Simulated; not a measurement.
# C2H6Al2O: single points with varied inputs, part 2 of 2

Gaussian basis; the settings change from run to run. The steps go on from the part before.

## Step 7: wB97X/pcseg-2

This run has charge -1, multiplicity 2, atoms shaken by 0.15 Å.

in.yaml

```yaml
crystal:
  periodic: [false, false, false]
  atoms:
    - {symbol: C, position_ang: [-1.663163, -0.683818, -0.058958]}
    - {symbol: Al, position_ang: [-0.349619, -0.547822, 0.522044]}
    - {symbol: C, position_ang: [0.984835, 0.621667, 0.944756]}
    - {symbol: O, position_ang: [1.658199, 1.585476, 0.930913]}
    - {symbol: Al, position_ang: [1.712959, 0.535829, -0.904836]}
    - {symbol: H, position_ang: [-2.684610, -0.544182, 1.122945]}
    - {symbol: H, position_ang: [-2.261915, -0.848622, -0.533931]}
    - {symbol: H, position_ang: [-2.337151, 0.583888, -0.258782]}
    - {symbol: H, position_ang: [0.282178, -2.250381, 1.177537]}
    - {symbol: H, position_ang: [2.949794, -0.466811, -0.733418]}
    - {symbol: H, position_ang: [1.377289, 1.638152, -1.504884]}
basis:
  gaussian: {orbitals: pcseg-2}
total_charge: -1
magnetization: {spin_polarized: true, initial_magnetization: 1}
hamiltonian: {xc: {name: wB97X}}
```

Run with:

```console
$ dft run in.yaml --threads 4 --pin off --events-out ev --progress --plain --max-ram 10444MiB
```

Output, cut to the lines that bear on the results:

```text
Functional definition: wB97X
  name "wB97X"
  cite "Chai & Head-Gordon, J. Chem. Phys. 128, 084106 (2008) doi:10.1063/1.2834918"
  cite "Becke, J. Chem. Phys. 107, 8554 (1997) doi:10.1063/1.475007"
[...]
  # The coefficients of nought are those of the uniform gas.
[...]
      + exact_x_lr(omega)
[...]
      + integral(e_c_pw_opposite_spin*poly(b97_u_opposite, 1, cos1, cos2, cos3, cos4))
1312 factors; their error is unknown
324 factors; integrals over basis functions are off by at most 1.5e-5 eV
[...]
mean field -17400.35039391 eV, -639.4510825951 hartree, gradient 1.8e-5 eV, S^2 0.760046; 4 other end points of the search recorded, 0 dependent functions left out
reference -17400.35034348 eV, -639.4510807416 hartree; 27, 26 occupied and 215, 216 virtual orbitals, 1312 factors
Total energy: -17400.35034348 eV, -639.4510807416 hartree
```

Wall time 38 s (4 threads of Arm Neoverse V2, shared host); peak memory 1.4 GiB.

⟨S²⟩ 0.760.

## Step 8: CAM-B3LYP/def2-TZVPP

Set apart from the defaults: charge -1, multiplicity 2, finite nuclei, a point charge of -1.00 e beside it, high accuracy, the search for lower states set to full.

in.yaml

```yaml
crystal:
  periodic: [false, false, false]
  atoms:
    - {symbol: C, position_ang: [-2.021743, -0.290948, 0.074072]}
    - {symbol: Al, position_ang: [-0.211069, -0.829431, 0.562954]}
    - {symbol: C, position_ang: [0.955768, 0.633105, 1.054352]}
    - {symbol: O, position_ang: [1.835273, 1.445022, 0.897938]}
    - {symbol: Al, position_ang: [1.852443, 0.495940, -0.877777]}
    - {symbol: H, position_ang: [-2.707159, -0.421161, 0.915747]}
    - {symbol: H, position_ang: [-2.393406, -0.902753, -0.752353]}
    - {symbol: H, position_ang: [-2.062101, 0.753975, -0.240549]}
    - {symbol: H, position_ang: [0.343977, -2.160796, 1.209590]}
    - {symbol: H, position_ang: [3.203408, -0.314583, -0.911321]}
    - {symbol: H, position_ang: [1.270008, 1.534828, -1.912054]}
basis:
  gaussian: {orbitals: def2-TZVPP, nuclear_model: gaussian, point_charges: [{charge: -1.00, position_ang: [7.648, 0.724, -0.043]}]}
total_charge: -1
magnetization: {spin_polarized: true, initial_magnetization: 1}
hamiltonian: {xc: {name: CAM-B3LYP}}
accuracy: high
scf: {lower_state_search: full}
output: {forces: true}
```

Same command.

Output, cut to the lines that bear on the results:

```text
Functional definition: CAM-B3LYP
  name "CAM-B3LYP"
  cite "Yanai, Tew & Handy, Chem. Phys. Lett. 393, 51 (2004) doi:10.1016/j.cplett.2004.06.011"
  cite "Iikura, Tsuneda, Yanai & Hirao, J. Chem. Phys. 115, 3540 (2001) doi:10.1063/1.1383587"
  cite "Becke, Phys. Rev. A 38, 3098 (1988) doi:10.1103/PhysRevA.38.3098"
  cite "Lee, Yang & Parr, Phys. Rev. B 37, 785 (1988) doi:10.1103/PhysRevB.37.785"
  cite "Vosko, Wilk & Nusair, Can. J. Phys. 58, 1200 (1980) doi:10.1139/p80-159"
[...]
  # Exact exchange under (alpha + beta erf(omega r))/r, Becke's under what is left of 1/r.
[...]
4572 factors; integrals over basis functions are off by at most 2.1e-8 eV
703 factors; integrals over basis functions are off by at most 2.5e-9 eV
[...]
mean field -17410.69365711 eV, -639.8311905066 hartree, gradient 5.6e-8 eV, S^2 0.766326; 7 other end points of the search recorded, 0 dependent functions left out
[...]
Atom 1 at    -0.211069    -0.829431     0.562954 Å, force     1.949029     1.571072    -0.124425 eV/Å
Atom 2 at     0.955768     0.633105     1.054352 Å, force    -3.571654    -3.389568     0.308435 eV/Å
Atom 3 at     1.835273     1.445022     0.897938 Å, force     3.036980     2.743756    -0.910928 eV/Å
Atom 4 at     1.852443     0.495940    -0.877777 Å, force    -0.508268    -0.357609     1.107260 eV/Å
Atom 5 at    -2.707159    -0.421161     0.915747 Å, force    -0.217448     0.038039    -0.039839 eV/Å
Atom 6 at    -2.393406    -0.902753    -0.752353 Å, force    -0.152177    -0.006474    -0.023672 eV/Å
Atom 7 at    -2.062101     0.753975    -0.240549 Å, force     0.173254    -0.095920     0.070182 eV/Å
Atom 8 at     0.343977    -2.160796     1.209590 Å, force    -0.539680    -0.473293     0.098407 eV/Å
Atom 9 at     3.203408    -0.314583    -0.911321 Å, force     0.031070     0.140878    -0.287144 eV/Å
Atom 10 at     1.270008     1.534828    -1.912054 Å, force     0.172480     0.189812    -0.272226 eV/Å
Dipole moment:    -0.074956     0.076813    -0.112823 e Å
```

Wall time 88 s (4 threads of Arm Neoverse V2, shared host); peak memory 2.6 GiB.

Largest force 4.934 eV/Å, ⟨S²⟩ 0.766.

## Step 9: CCSD(T)/6-31G

This run has 1 DIIS vectors.

in.yaml, as its differences from that of step 8:

```diff
@@ -15,8 +15,4 @@
 basis:
-  gaussian: {orbitals: def2-TZVPP, nuclear_model: gaussian, point_charges: [{charge: -1.00, position_ang: [7.648, 0.724, -0.043]}]}
-total_charge: -1
-magnetization: {spin_polarized: true, initial_magnetization: 1}
-hamiltonian: {xc: {name: CAM-B3LYP}}
-accuracy: high
-scf: {lower_state_search: full}
-output: {forces: true}
+  gaussian: {orbitals: 6-31G}
+hamiltonian: {xc: {name: HF}}
+correlation: {method: ccsd_t, diis_vectors: 1}
```

The command is unchanged.

Output, cut to the lines that bear on the results:

```text
Functional definition: HF
  name "HF"
  cite "Fock, Z. Phys. 61, 126 (1930) doi:10.1007/BF01340294"
  parent pbe
[...]
797 factors; integrals over basis functions are off by at most 1.9e-4 eV
[...]
mean field -17352.93743950 eV, -637.7086886581 hartree, gradient 1.4e-6 eV, S^2 0.000000; 0 other end points of the search recorded, 0 dependent functions left out; unrestricted orbitals would lower it
13 core orbitals not correlated: weight in the atoms' cores, before any rotation towards them, 1.000 or more for the frozen orbitals, at most 0.000 for the correlated occupied ones
reference -17352.93743950 eV, -637.7086886581 hartree; 13, 13 occupied and 39, 39 virtual orbitals, 797 factors
second order -10.68019825 eV of doubles, -0.00000000 eV of singles
cycle   1  -10.97199800 eV  change   -2.9e-1 eV  update   1.4e-1
[...]
cycle  15  -11.73718244 eV  change    9.3e-6 eV  update   1.4e-5
perturbative correction -0.41914233 eV, -0.0154031965 hartree
Total energy: -17365.09376426 eV, -638.1554253534 hartree
```

It took 0.9 s on 4 threads of Arm Neoverse V2, shared host.

T1 0.021.

## Step 10: rPW86-PBE/def2-mTZVPP

This run has charge +1, multiplicity 2, restricted open-shell orbitals, atoms shaken by 0.08 Å, finite nuclei.

in.yaml

```yaml
crystal:
  periodic: [false, false, false]
  atoms:
    - {symbol: C, position_ang: [-2.006917, -0.347699, 0.072580]}
    - {symbol: Al, position_ang: [-0.224187, -0.805367, 0.669431]}
    - {symbol: C, position_ang: [0.998634, 0.473954, 1.125439]}
    - {symbol: O, position_ang: [1.880826, 1.466170, 1.045520]}
    - {symbol: Al, position_ang: [1.756860, 0.409024, -0.967170]}
    - {symbol: H, position_ang: [-2.809536, -0.314762, 0.958590]}
    - {symbol: H, position_ang: [-2.435691, -0.962071, -0.844847]}
    - {symbol: H, position_ang: [-2.136839, 0.844537, -0.121396]}
    - {symbol: H, position_ang: [0.192260, -2.119621, 1.188270]}
    - {symbol: H, position_ang: [3.095387, -0.467294, -0.903990]}
    - {symbol: H, position_ang: [1.325411, 1.680769, -1.870094]}
basis:
  gaussian: {orbitals: def2-mTZVPP, nuclear_model: gaussian}
total_charge: 1
magnetization: {spin_polarized: false, initial_magnetization: 1}
hamiltonian: {xc: {name: rPW86-PBE}}
output: {forces: true}
```

The command is unchanged.

Output, cut to the lines that bear on the results:

```text
Functional definition: rPW86-PBE
  name "rPW86-PBE"
  cite "Murray, Lee & Langreth, J. Chem. Theory Comput. 5, 2754 (2009) doi:10.1021/ct900365q"
  cite "Perdew, Burke & Ernzerhof, Phys. Rev. Lett. 77, 3865 (1996) doi:10.1103/PhysRevLett.77.3865"
  parent pbe
[...]
1329 factors; their error is unknown
[...]
mean field -17427.03386253 eV, -640.4316819800 hartree, gradient 2.6e-5 eV, S^2 0.750000; 3 other end points of the search recorded, 0 dependent functions left out
[...]
reference -17427.03399851 eV, -640.4316869774 hartree; 26, 25 occupied and 110, 111 virtual orbitals, 1329 factors
Total energy: -17427.03399851 eV, -640.4316869774 hartree
Atom 0 at    -2.006917    -0.347699     0.072580 Å, force    -2.957147     2.829123    -0.453705 eV/Å
Atom 1 at    -0.224187    -0.805367     0.669431 Å, force    -3.202147    -1.520132    -0.103543 eV/Å
Atom 2 at     0.998634     0.473954     1.125439 Å, force     6.534284     7.847603     0.058644 eV/Å
Atom 3 at     1.880826     1.466170     1.045520 Å, force    -5.062596    -5.884430     0.580857 eV/Å
Atom 4 at     1.756860     0.409024    -0.967170 Å, force     1.518992     1.297778    -1.069699 eV/Å
Atom 5 at    -2.809536    -0.314762     0.958590 Å, force     1.659838    -0.922677    -1.339743 eV/Å
Atom 6 at    -2.435691    -0.962071    -0.844847 Å, force     0.861221     1.184898     1.792159 eV/Å
Atom 7 at    -2.136839     0.844537    -0.121396 Å, force     0.545741    -2.508091    -0.324587 eV/Å
Atom 8 at     0.192260    -2.119621     1.188270 Å, force     0.864493    -1.477657     0.471520 eV/Å
Atom 9 at     3.095387    -0.467294    -0.903990 Å, force    -0.543758    -0.172671     0.031605 eV/Å
Atom 10 at     1.325411     1.680769    -1.870094 Å, force    -0.218922    -0.673744     0.356492 eV/Å
Dipole moment:    -0.146676    -0.160211    -0.226501 e Å
```

Run time: 8 s. Hardware: 4 threads of Arm Neoverse V2, shared host.

Largest force 10.212 eV/Å.

## Step 11: The runs in one table

| level | charge | multiplicity | geometry | functions | energy (eV) | time |
| --- | --- | --- | --- | --- | --- | --- |
| PBE0/aug-cc-pVTZ | 0 | 1 | relaxed | 376 | -17402.673 | 56 s |
| SVWN5/STO-3G | 0 | 1 | relaxed, point charge | 39 | -17104.194 | 0.15 s |
| PBE0/cc-pVTZ-DK | 1 | 2 | scaled | 242 | -17419.899 | 5.5 s |
| B2GP-PLYP/aug-cc-pVDZ | 0 | 3 | relaxed | 177 | -17396.359 | 43 s |
| B97M-V/pcseg-2 | 0 | 1 | relaxed | 242 | -17410.024 | 46 s |
| wB97X/pcseg-2 | -1 | 2 | shaken | 242 | -17400.350 | 38 s |
| CAM-B3LYP/def2-TZVPP | -1 | 2 | relaxed, point charge | 261 | -17410.694 | 88 s |
| CCSD(T)/6-31G | 0 | 1 | relaxed | 65 | -17365.094 | 0.9 s |
| rPW86-PBE/def2-mTZVPP | 1 | 2 | shaken | 136 | -17427.034 | 8 s |

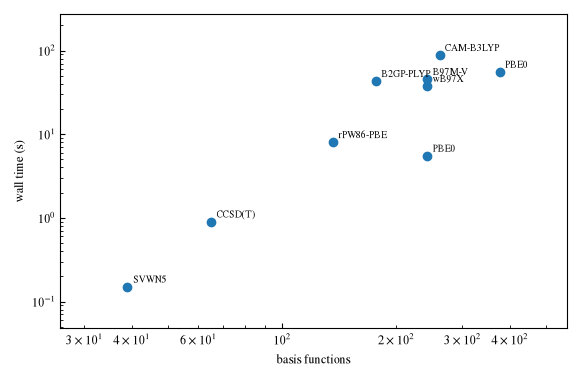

Wall time against the number of basis functions (shared host).

## Step 12: Summary of results

The summary covers parts 1 to 2.

| quantity | value |
| --- | --- |
| runs | 9 |
| quickest | SVWN5/STO-3G, 0.15 s |
| slowest | CAM-B3LYP/def2-TZVPP, 88 s |
| spread of total energies, same state and geometry | 44.9 eV |

In words: Run time spans a factor of 587, from SVWN5/STO-3G to CAM-B3LYP/def2-TZVPP. The jobs differ in tasks and options as well as level. The totals spread over 45 eV; they can't be compared across methods or bases. At the PBE0-D4/def2-TZVP geometry and in the same state, the sound runs without point charges leave forces up to 0.08 eV/Å (PBE0/aug-cc-pVTZ).
